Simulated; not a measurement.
**Cs_Mg in MgO (Fm-3m), charge +1**

Aim: the structure, spin and electronic states of Cs_Mg in MgO (Fm-3m) with charge +1. The model is a cell of 54 host atoms with 1 Mg taken out and 1 Cs put in.

Calculated with an electronic-structure code; plane-wave PAW DFT, r2SCAN; relaxation and single points of a defect supercell at fixed charge in a uniform background.

## Step 1: The starting structure

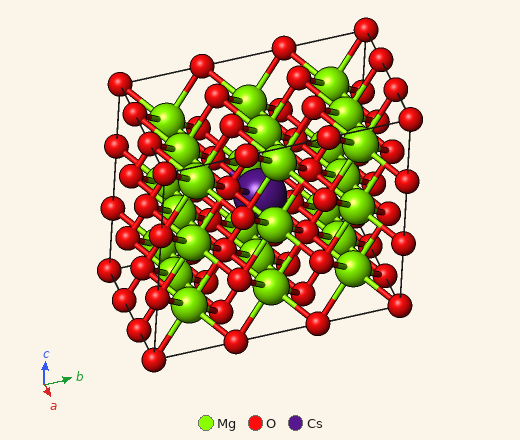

Start, viewed slightly off an axis; magnesium green, oxygen red, caesium purple. Bonds to atoms that aren't drawn are left out. Some periodic images of atoms are drawn too.

The cell holds 54 atoms: 26 Mg, 27 O and 1 Cs. Its edges and angles: a = 8.925 Å, b = 8.925 Å, c = 8.925 Å, α = 60.0°, β = 60.0°, γ = 60.0°. It derives from MgO (space group Fm-3m). Nearest the centre at fractional (0.667, 0.667, 0.333): Cs51 at 0.00 Å, O28 at 2.10 Å, O44 at 2.10 Å, O32 at 2.10 Å, O34 at 2.10 Å, O46 at 2.10 Å, O50 at 2.10 Å, Mg9 at 2.98 Å. The cell carries charge +1.

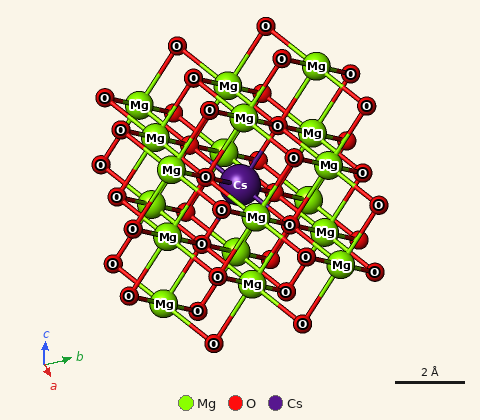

The atoms within 5 Å of the centre.

Structure file:

```xyz
54
Lattice="0.0000 6.3112 6.3112 6.3112 0.0000 6.3112 6.3112 6.3112 0.0000" Properties=species:S:1:pos:R:3 pbc="T T T"
Mg    0.0000    0.0000    0.0000
O     2.1037    2.1037    2.1037
Mg    2.1037    2.1037    0.0000
O     4.2075    4.2075    2.1037
Mg    4.2075    4.2075    0.0000
O     6.3112    6.3112    2.1037
Mg    2.1037    0.0000    2.1037
O     4.2075    2.1037    4.2075
Mg    4.2075    2.1037    2.1037
O     6.3112    4.2075    4.2075
Mg    6.3112    4.2075    2.1037
O     8.4150    6.3112    4.2075
Mg    4.2075    0.0000    4.2075
O     6.3112    2.1037    6.3112
Mg    6.3112    2.1037    4.2075
O     8.4150    4.2075    6.3112
Mg    8.4150    4.2075    4.2075
O    10.5187    6.3112    6.3112
Mg    0.0000    2.1037    2.1037
O     2.1037    4.2075    4.2075
Mg    2.1037    4.2075    2.1037
O     4.2075    6.3112    4.2075
Mg    4.2075    6.3112    2.1037
O     6.3112    8.4150    4.2075
Mg    2.1037    2.1037    4.2075
O     4.2075    4.2075    6.3112
Mg    4.2075    4.2075    4.2075
O     6.3112    6.3112    6.3112
Mg    6.3112    6.3112    4.2075
O     8.4150    8.4150    6.3112
Mg    4.2075    2.1037    6.3112
O     6.3112    4.2075    8.4150
Mg    6.3112    4.2075    6.3112
O     8.4150    6.3112    8.4150
Mg    8.4150    6.3112    6.3112
O    10.5187    8.4150    8.4150
Mg    0.0000    4.2075    4.2075
O     2.1037    6.3112    6.3112
Mg    2.1037    6.3112    4.2075
O     4.2075    8.4150    6.3112
Mg    4.2075    8.4150    4.2075
O     6.3112   10.5187    6.3112
Mg    2.1037    4.2075    6.3112
O     4.2075    6.3112    8.4150
Mg    4.2075    6.3112    6.3112
O     6.3112    8.4150    8.4150
Mg    6.3112    8.4150    6.3112
O     8.4150   10.5187    8.4150
Mg    4.2075    4.2075    8.4150
O     6.3112    6.3112   10.5187
Cs    6.3112    6.3112    8.4150
O     8.4150    8.4150   10.5187
Mg    8.4150    8.4150    8.4150
O    10.5187   10.5187   10.5187
```

Screening for the image-charge correction: ε∞ = 3.24, ε0 = 10.37, from a response run on this crystal (DFPT, PBEsol) at that run's own cell.

The cell's shortest repeat is 8.9 Å.

## Step 2: Relaxing the atoms, r2SCAN

Each atom starts 0.05 Å or so off its site in a random direction: a symmetric start keeps its symmetry, and would miss off-centre moves and Jahn–Teller distortions. Forces are taken at one point at (¼, ¼, ¼). The cell holds 1 electron fewer than the neutral one, with a uniform background that keeps it neutral on the whole.

A first try with fixed occupations did not converge (80 cycles in all, 66 s). This run has a Fermi–Dirac width of 0.01 eV.

Contents of qp1.relax_smeared/input.yaml:

```yaml
crystal:
  lattice:
    - [0.0, 2.10374764, 2.10374764]
    - [2.10374764, 0.0, 2.10374764]
    - [2.10374764, 2.10374764, 0.0]
  atoms:
    - { symbol: Mg, position: [0.0, 0.0, 0.0] }
    - { symbol: O, position: [0.5, 0.5, 0.5] }
  supercell: [3, 3, 3]
  defects: [{ substitution: { at: 50, symbol: Cs } }]
total_charge: 1
basis:
  ecutwfc: 500
  xc_grid: 2
hamiltonian:
  xc: r2scan
  pseudopotentials: { kind: paw, paw: { folder: soft_1 } }
kpoints:
  mp_grid: { grid: [1, 1, 1], shift: [0.25, 0.25, 0.25] }
scf:
  occupations: { method: fermi_dirac, width: 0.01 }
  max_iter: 80
output:
  forces: true
  charged_corrections: { epsilon: 3.24, static_epsilon: 10.37 }
relax:
  f_tol: 0.02
  max_steps: 80
  random_displacement: { amplitude: 0.05, seed: 3718 }
checkpoint:
  write: "../qp1.relax_smeared.run"
  compress: false
  write_wavefunctions: true
  write_every: 100000
```

Command:

```
> dft run input.yaml --threads 4 --pin off --max-ram 7536MiB --backend cpu --events-out ev --progress --plain --runs-dir out
```

Numbers of over 12 decimals in the logs are rounded to 6 here.

What it wrote:

```text
[... repeated set-up lines and file paths are left out, and long positions are rounded to six places ...]
Engine: dft, aarch64-unknown-linux-gnu
Pseudopotentials: kind: paw
Pseudopotential: Mg, paw, valence charge 10, recommended cutoff 500 eV (meta_gga), soft_1/Mg.paw
Pseudopotential: O, paw, valence charge 6, recommended cutoff 500 eV (meta_gga), soft_1/O.paw
Pseudopotential: Cs, paw, valence charge 9, recommended cutoff 500 eV (meta_gga), soft_1/Cs.paw
Functional definition: r2SCAN
  parameter k0 = 0.174
  parameter k1 = 0.065
  parameter a1 = 4.9479
  exchange = r2scan_x(k0 = k0, k1 = k1, a1 = a1)
  correlation = r2scan_c
Crystal: 54 atoms, lattice volume = 502.776 Å³
Basis set: ecut = 500 eV, 12675 PW (Γ), exchange–correlation on 144×144×144 points (8 copies of the dense FFT grid, shifted against one another)
Bands: 269, of which v1, the nominal top of the filled ones, is band 215 counted from 1 (214 counted from 0)
Symmetry: 1 space group operations
k-points: 1
Non-local potential: Mg, projectors of the file, l = 0: 3, l = 1: 2, l = 2: 1
Non-local potential: O, projectors of the file, l = 0: 2, l = 1: 2, l = 2: 1
Non-local potential: Cs, projectors of the file, l = 0: 3, l = 1: 2, l = 2: 2, l = 3: 2
PAW form: soft (Blöchl's): semilocal exchange-correlation on the pseudo side does not see the compensation charge
PAW frozen core: Mg, regenerated for the run's functional (the file was generated under x = pbe(κ = 0.804, μ = 0.219515), c = pbe(β = 0.066725))
PAW frozen core: O, regenerated for the run's functional (the file was generated under x = pbe(κ = 0.804, μ = 0.219515), c = pbe(β = 0.066725))
PAW frozen core: Cs, regenerated for the run's functional (the file was generated under x = pbe(κ = 0.804, μ = 0.219515), c = pbe(β = 0.066725))
PAW one-centre angular grid: Mg, 302 points (default); XC on 224 Gauss nodes
PAW one-centre angular grid: O, 302 points (default); XC on 160 Gauss nodes
PAW one-centre angular grid: Cs, 302 points (default); XC on 160 Gauss nodes
Initial density: superposition of atomic densities (chi_scale 0.1, normalization cell, long waves kept (reshape's long-wave potential 0.03 eV rms))
Initial wavefunctions: pseudopotential atomic-orbital guess
Functional: x = r2scan, c = r2scan; τ floored in thin density (d = 2e-4 eV/Å³)
SCF iter   1: F=—  HF=-71194.045649 eV  |F-HF|=—  |Δ(HF+E_count)|=         —  Δρ=8.57e-2  dr2=2.12e1  dr2_τ=2.20e0  ethr=3.10e-3  ⟨swp⟩=6.0  Hψ=1029  notcnv=0  defer=10
preconditioner: auto → Resta (q_TF=auto, 2.658 Å⁻¹)  ε∞=3.2  [insulator: Δε(μ)=0.176 eV  Ē_g=16.680 eV  σ=0.010 eV  W_gap=1.00  n_scr=168 (ndim 8)  ℏωp=24.6 eV  f_vac=0.000  D(μ)=0.06/eV (n_scr^D=0)  ε∞_Penn≈3.2]
SCF iter   2: F=—  HF=-71201.076340 eV  |F-HF|=—  |Δ(HF+E_count)|=    7.03e0  Δρ=5.50e-2  dr2=1.15e1  dr2_τ=7.78e-1  ethr=3.10e-3  ⟨swp⟩=2.0  Hψ=506  notcnv=0  defer=47
SCF iter   3: F=—  HF=-71204.721168 eV  |F-HF|=—  |Δ(HF+E_count)|=    3.64e0  Δρ=4.54e-2  dr2=9.02e0  dr2_τ=9.04e-1  ethr=2.68e-3  ⟨swp⟩=3.0  Hψ=347  notcnv=0  defer=47
SCF iter   4: F=—  HF=-71204.495632 eV  |F-HF|=—  |Δ(HF+E_count)|=   2.26e-1  Δρ=2.84e-2  dr2=3.90e0  dr2_τ=1.74e-1  ethr=2.10e-3  ⟨swp⟩=2.0  Hψ=426  notcnv=0  defer=47
SCF iter   5: F=—  HF=-71204.795678 eV  |F-HF|=—  |Δ(HF+E_count)|=   3.00e-1  Δρ=2.90e-2  dr2=3.84e0  dr2_τ=2.82e-1  ethr=9.07e-4  ⟨swp⟩=3.0  Hψ=343  notcnv=0  defer=47
SCF iter   6: F=—  HF=-71204.399273 eV  |F-HF|=—  |Δ(HF+E_count)|=   3.96e-1  Δρ=2.00e-2  dr2=1.94e0  dr2_τ=9.60e-2  ethr=8.93e-4  ⟨swp⟩=2.0  Hψ=319  notcnv=0  defer=47
SCF iter   7: F=—  HF=-71204.509877 eV  |F-HF|=—  |Δ(HF+E_count)|=   1.11e-1  Δρ=2.34e-2  dr2=2.68e0  dr2_τ=1.41e-1  ethr=4.51e-4  ⟨swp⟩=2.0  Hψ=266  notcnv=0  defer=47
SCF iter   8: F=—  HF=-71204.415126 eV  |F-HF|=—  |Δ(HF+E_count)|=   9.48e-2  Δρ=2.10e-2  dr2=2.20e0  dr2_τ=6.03e-2  ethr=4.51e-4  ⟨swp⟩=2.0  Hψ=311  notcnv=0  defer=47
SCF iter   9: F=—  HF=-71204.267405 eV  |F-HF|=—  |Δ(HF+E_count)|=   1.48e-1  Δρ=1.42e-2  dr2=8.93e-1  dr2_τ=5.63e-2  ethr=4.51e-4  ⟨swp⟩=2.0  Hψ=230  notcnv=0  defer=47
SCF iter  10: F=—  HF=-71204.255872 eV  |F-HF|=—  |Δ(HF+E_count)|=   1.15e-2  Δρ=1.08e-2  dr2=5.46e-1  dr2_τ=1.23e-2  ethr=2.08e-4  ⟨swp⟩=1.0  Hψ=222  notcnv=0  defer=47
SCF iter  11: F=—  HF=-71204.273382 eV  |F-HF|=—  |Δ(HF+E_count)|=   1.75e-2  Δρ=1.30e-2  dr2=8.15e-1  dr2_τ=4.73e-2  ethr=1.27e-4  ⟨swp⟩=1.0  Hψ=222  notcnv=0  defer=47
SCF iter  12: F=—  HF=-71204.280449 eV  |F-HF|=—  |Δ(HF+E_count)|=   7.07e-3  Δρ=1.43e-2  dr2=1.00e0  dr2_τ=2.83e-2  ethr=1.27e-4  ⟨swp⟩=1.0  Hψ=222  notcnv=0  defer=47
SCF iter  13: F=—  HF=-71204.257316 eV  |F-HF|=—  |Δ(HF+E_count)|=   2.31e-2  Δρ=1.01e-2  dr2=4.98e-1  dr2_τ=1.49e-2  ethr=1.27e-4  ⟨swp⟩=1.0  Hψ=222  notcnv=0  defer=47
SCF iter  14: F=—  HF=-71204.248807 eV  |F-HF|=—  |Δ(HF+E_count)|=   8.51e-3  Δρ=4.02e-3  dr2=8.12e-2  dr2_τ=5.51e-3  ethr=1.16e-4  ⟨swp⟩=1.0  Hψ=222  notcnv=0  defer=47
SCF iter  15: F=—  HF=-71204.250935 eV  |F-HF|=—  |Δ(HF+E_count)|=   2.13e-3  Δρ=7.02e-3  dr2=2.46e-1  dr2_τ=9.50e-3  ethr=1.89e-5  ⟨swp⟩=1.0  Hψ=222  notcnv=0  defer=47  recentre
SCF iter  16: F=—  HF=-71204.248956 eV  |F-HF|=—  |Δ(HF+E_count)|=   1.98e-3  Δρ=4.01e-3  dr2=7.83e-2  dr2_τ=4.44e-3  ethr=1.89e-5  ⟨swp⟩=1.0  Hψ=222  notcnv=0  defer=47
SCF iter  17: F=—  HF=-71204.248083 eV  |F-HF|=—  |Δ(HF+E_count)|=   8.73e-4  Δρ=2.64e-3  dr2=3.41e-2  dr2_τ=5.92e-4  ethr=1.82e-5  ⟨swp⟩=1.0  Hψ=222  notcnv=0  defer=47
SCF iter  18: F=—  HF=-71204.247865 eV  |F-HF|=—  |Δ(HF+E_count)|=   2.18e-4  Δρ=1.23e-3  dr2=7.44e-3  dr2_τ=6.89e-4  ethr=7.92e-6  ⟨swp⟩=1.0  Hψ=222  notcnv=0  defer=47
SCF iter  19: F=—  HF=-71204.248517 eV  |F-HF|=—  |Δ(HF+E_count)|=   6.53e-4  Δρ=1.57e-3  dr2=1.22e-2  dr2_τ=3.39e-4  ethr=1.73e-6  ⟨swp⟩=1.0  Hψ=269  notcnv=0  defer=47
SCF iter  20: F=—  HF=-71204.248378 eV  |F-HF|=—  |Δ(HF+E_count)|=   1.39e-4  Δρ=4.02e-4  dr2=8.09e-4  dr2_τ=1.42e-5  ethr=1.73e-6  ⟨swp⟩=1.0  Hψ=222  notcnv=0  defer=47
SCF iter  21: F=—  HF=-71204.248386 eV  |F-HF|=—  |Δ(HF+E_count)|=   8.17e-6  Δρ=4.41e-4  dr2=9.41e-4  dr2_τ=5.19e-5  ethr=1.88e-7  ⟨swp⟩=1.0  Hψ=222  notcnv=0  defer=47
SCF iter  22: F=—  HF=-71204.248383 eV  |F-HF|=—  |Δ(HF+E_count)|=   2.75e-6  Δρ=4.20e-4  dr2=8.61e-4  dr2_τ=2.03e-5  ethr=1.88e-7  ⟨swp⟩=1.0  Hψ=222  notcnv=0  defer=47
SCF iter  23: F=—  HF=-71204.248374 eV  |F-HF|=—  |Δ(HF+E_count)|=   9.73e-6  Δρ=1.19e-4  dr2=6.96e-5  dr2_τ=8.79e-6  ethr=1.88e-7  ⟨swp⟩=1.0  Hψ=222  notcnv=0  defer=47
SCF iter  24: F=—  HF=-71204.248375 eV  |F-HF|=—  |Δ(HF+E_count)|=   1.61e-6  Δρ=1.64e-4  dr2=1.32e-4  dr2_τ=4.28e-6  ethr=1.62e-8  ⟨swp⟩=1.0  Hψ=310  notcnv=0  defer=47
[...]
relax step  16: F+E_penalty+E_count = -71209.79490960 eV  Δ(F+E_penalty+E_count) = -1.004e-1 eV  max|allowed force component| = 3.275e-1 eV/Å  Δτ_max = 0.1957 Å  (7 SCF iters, dr2 threshold 4.83e-5 eV, accepted)
relax step  17: F+E_penalty+E_count = -71209.80580584 eV  Δ(F+E_penalty+E_count) = -1.090e-2 eV  max|allowed force component| = 4.829e-1 eV/Å  Δτ_max = 0.0741 Å  (7 SCF iters, dr2 threshold 1.00e-4 eV, accepted)
relax step  18: F+E_penalty+E_count = -71209.86717195 eV  Δ(F+E_penalty+E_count) = -6.137e-2 eV  max|allowed force component| = 6.418e-1 eV/Å  Δτ_max = 0.2000 Å  (7 SCF iters, dr2 threshold 1.00e-4 eV, accepted)
relax step  19: F+E_penalty+E_count = -71209.92640153 eV  Δ(F+E_penalty+E_count) = -5.923e-2 eV  max|allowed force component| = 7.001e-1 eV/Å  Δτ_max = 0.1705 Å  (7 SCF iters, dr2 threshold 1.00e-4 eV, accepted)
relax step  20: F+E_penalty+E_count = -71209.96835158 eV  Δ(F+E_penalty+E_count) = -4.195e-2 eV  max|allowed force component| = 4.482e-1 eV/Å  Δτ_max = 0.1566 Å  (7 SCF iters, dr2 threshold 1.00e-4 eV, accepted)
relax step  21: F+E_penalty+E_count = -71209.97879553 eV  Δ(F+E_penalty+E_count) = -1.044e-2 eV  max|allowed force component| = 2.272e-1 eV/Å  Δτ_max = 0.0553 Å  (6 SCF iters, dr2 threshold 8.23e-5 eV, accepted)
relax step  22: F+E_penalty+E_count = -71209.99912588 eV  Δ(F+E_penalty+E_count) = -2.033e-2 eV  max|allowed force component| = 3.212e-2 eV/Å  Δτ_max = 0.0313 Å  (7 SCF iters, dr2 threshold 1.33e-5 eV, accepted)
relax step  23: F+E_penalty+E_count = -71210.00008090 eV  Δ(F+E_penalty+E_count) = -9.550e-4 eV  max|allowed force component| = 2.758e-2 eV/Å  Δτ_max = 0.0063 Å  (7 SCF iters, accepted)
SCF iter   1: F=—  HF=-71209.999706 eV  |F-HF|=—  |Δ(HF+E_count)|=         —  Δρ=1.85e-4  dr2=1.14e-4  dr2_τ=1.05e-3  ethr=2.04e-7  ⟨swp⟩=4.0  Hψ=556  notcnv=0  defer=48
SCF iter   2: F=—  HF=-71209.999676 eV  |F-HF|=—  |Δ(HF+E_count)|=   2.97e-5  Δρ=9.89e-5  dr2=2.88e-5  dr2_τ=2.96e-6  ethr=2.64e-8  ⟨swp⟩=2.0  Hψ=421  notcnv=0  defer=48
SCF iter   3: F=—  HF=-71210.000264 eV  |F-HF|=—  |Δ(HF+E_count)|=   5.88e-4  Δρ=4.77e-5  dr2=9.93e-6  dr2_τ=1.28e-6  ethr=6.71e-9  ⟨swp⟩=2.0  Hψ=420  notcnv=0  defer=48
SCF iter   4: F=—  HF=-71210.000264 eV  |F-HF|=—  |Δ(HF+E_count)|=   1.62e-7  Δρ=1.71e-5  dr2=1.24e-6  dr2_τ=1.58e-7  ethr=2.31e-9  ⟨swp⟩=2.0  Hψ=332  notcnv=0  defer=48
SCF iter   5: F=—  HF=-71210.000264 eV  |F-HF|=—  |Δ(HF+E_count)|=   2.19e-8  Δρ=7.12e-6  dr2=1.35e-7  dr2_τ=1.60e-8  ethr=2.89e-10  ⟨swp⟩=2.0  Hψ=332  notcnv=0  defer=48
SCF iter   6: F=-71210.000264 eV  HF=-71210.000264 eV  |F-HF|=5.65e-9  |Δ(HF+E_count)|=   5.91e-8  Δρ=2.88e-6  dr2=2.80e-8  dr2_τ=3.76e-9  ethr=2.33e-11  ⟨swp⟩=4.0  Hψ=813  notcnv=0
SCF 24 converged in 6 iterations: F = -71210.000264 eV  dr2 = 2.80e-8
relax step  24: F+E_penalty+E_count = -71210.00026395 eV  Δ(F+E_penalty+E_count) = -1.831e-4 eV  max|allowed force component| = 8.382e-3 eV/Å  Δτ_max = 0.0023 Å  (6 SCF iters, accepted)
NSCF: frozen V_eff on 1 k-points
the band table was solved once a step of the walk had ended and its energy, with any forces and stress, was formed, with the checks that follow a solve (997 applications of the Hamiltonian). They found nothing against the state; [...]
iter 1 solved again at ethr=6.49e-12 eV; its pass at ethr=3.10e-3 eV (dr2=2.79e-8 eV) is discarded
SCF iter   1: F=—  HF=-71210.000264 eV  |F-HF|=—  |Δ(HF+E_count)|=         —  Δρ=2.88e-6  dr2=2.80e-8  dr2_τ=3.76e-9  ethr=6.49e-12  ⟨swp⟩=1.0  Hψ=749  notcnv=0
SCF iter   2: F=-71210.000264 eV  HF=-71210.000264 eV  |F-HF|=3.06e-10  |Δ(HF+E_count)|=   2.60e-9  Δρ=1.61e-6  dr2=9.51e-9  dr2_τ=1.25e-9  ethr=6.49e-12  ⟨swp⟩=3.0  Hψ=599  notcnv=0
SCF 25 converged in 2 iterations: F = -71210.000264 eV  dr2 = 9.51e-9
NSCF: frozen V_eff on 1 k-points
the band table was solved once a step of the walk had ended and its energy, with any forces and stress, was formed, with the checks that follow a solve (797 applications of the Hamiltonian). They found nothing against the state; [...]
SCF converged after 2 iterations
Free energy (F): -71210.000264 eV
Harris-Foulkes:  -71210.000264 eV  (|F-HF|=3.06e-10)
Internal energy: -71210.000264 eV  (E = F + TS)
E sigma→0 (E₀):  -71210.000264 eV
Fermi energy:    9.354098 eV
--- Per-component energies (eV) ---
  E_band       = -7924.995103
  E_kinetic    = 6692.041120
  E_local      = -44677.856275  (includes V_loc(G=0)·N_el)
  E_nonlocal   = 6488.921517
  E_hartree    = 14999.774798
  E_xc         = -2807.375449
  E_vxc        = -3951.550690  (∫ρ·V_xc dr)
  E_paw        = -17448.128855  (= ΣΔE_a)
  E_vpaw       = -2725.023565  (= ΣTr[D̂ρ^β])
  E_aug_tail   = 0.007021  (compensation charges beyond the density's cutoff)
  E_vtau       = 248.915558  (kinetic-family band-sum trace: ∫τ·v_τ [+ j·A + Jᵃ·Aᵃ] dr)
  E_ewald      = -34455.890201
  E_core_change = -1.493940  (= ΣΔE_core)
  E_smearing   = -0.000000  (= −TS)
  E_closure    = -0.000000  (closes the sum)
  E_deformation_potential = 19.095572  (in the stress; not in F)
  Σ components = -71210.000264   (vs F -71210.000264, Δ=0.00e0)
--- Forces (eV/Å), atoms counted from 1 ---
  atom   1  Mg    -0.00334534     0.00064316    -0.00348325
  atom   2  O     -0.00265099    -0.00024455    -0.00102807
  [... 25 atoms left out ...]
  atom  28  O      0.00085947    -0.00030310    -0.00244891
  [... 3 atoms left out ...]
  atom  32  O     -0.00100516    -0.00838469    -0.00078019
  [... 1 atom left out ...]
  atom  34  O      0.00078929     0.00098916     0.00249051
  atom  35  Mg    -0.00022815     0.00016078     0.00037935
  [... 8 atoms left out ...]
  atom  44  O     -0.00093259    -0.00028643     0.00111480
  [... 1 atom left out ...]
  atom  46  O      0.00104516     0.00777082    -0.00140503
  atom  47  Mg    -0.00070602    -0.00280369    -0.00010286
  [... 2 atoms left out ...]
  atom  50  O      0.00359945    -0.00171014    -0.00154557
  atom  51  Cs    -0.00332653    -0.00005400     0.00164167
  [... 1 atom left out ...]
  atom  53  Mg     0.00009565    -0.00071702    -0.00004278
  [... 1 atom left out ...]
  max |Σ_I F_I| component: 7.44e-3 eV/Å
--- Charged-cell corrections in eV (Makov–Payne, q = +1.000 e, ε = 10.370) ---
  F (periodic)     = -71210.000264  (uncorrected; the corrections below are reported, never added to it)
  E_corr1          = +0.252188  (monopole, q²α_M/2εL)
  F Makov-Payne    = -71209.748076  (F + E_corr1; no measured alignment; for a localised charge, not one spread in a band: unchecked)
  no potential alignment in this run, which stands beside a crystal: run the host's input off dft write-host-input, and read the two finished runs by dft place-levels (neither reads a slab, a wire or a sheet, whose cell leaves a vacuum)
--- Band table (eV) ---
  k-point 0: bands = ["-67.3783", "-66.9504", "-66.9481", "-66.9416", [... 261 left out ...] "21.7444", "21.7700", "21.9215", "21.9364"]
--- Relaxed structure (24 steps of the walk, 21 accepted, 0 SCFs on fresh bases) ---
  F+E_penalty+E_count = -71210.00026395 eV   max|allowed force component| = 8.382e-3 eV/Å
  atoms:
    - { symbol: Mg, position: [0.006919, 0.006743, -0.006994] }
    - { symbol: O, position: [0.162752, 0.170797, 0.165596] }
    [... 25 atoms left out ...]
    - { symbol: O, position: [0.494209, 0.499275, 0.505836] }
    [... 3 atoms left out ...]
    - { symbol: O, position: [0.479421, 0.850557, 0.145288] }
    [... 1 atom left out ...]
    - { symbol: O, position: [0.450961, 0.823246, 0.549057] }
    - { symbol: Mg, position: [0.321783, 0.652277, 0.678134] }
    [... 8 atoms left out ...]
    - { symbol: O, position: [0.840037, 0.499263, 0.160015] }
    [... 1 atom left out ...]
    - { symbol: O, position: [0.854493, 0.476113, 0.520213] }
    - { symbol: Mg, position: [0.671051, 0.333477, 0.665676] }
    [... 2 atoms left out ...]
    - { symbol: O, position: [0.883470, 0.822986, 0.117063] }
    - { symbol: Cs, position: [0.666828, 0.732464, 0.332700] }
    [... 1 atom left out ...]
    - { symbol: Mg, position: [0.668484, 0.655958, 0.684391] }
    [... 1 atom left out ...]
```

Elapsed: 5.6 min, on 4 threads of Arm Neoverse V2, shared host; peak memory 1.5 GiB.

(Part 1 of 2 ends here.)

[Logs are printed without paths, hosts, clocks, repeated set-up lines and the standing remarks that a program may print on its own settings, such as how far it seeks lower states.]

[Hosts, paths, dates, database ids (printed as entryN), source tags and the programs' standing remarks are cut or masked in the printed files.]

[A defect's name tells the site on which it was built; relaxed atoms can leave that site.]

[For some hosts the program warned that the k-mesh of the response run may be too coarse for force constants and the static dielectric constant; such warnings are not shown here.]
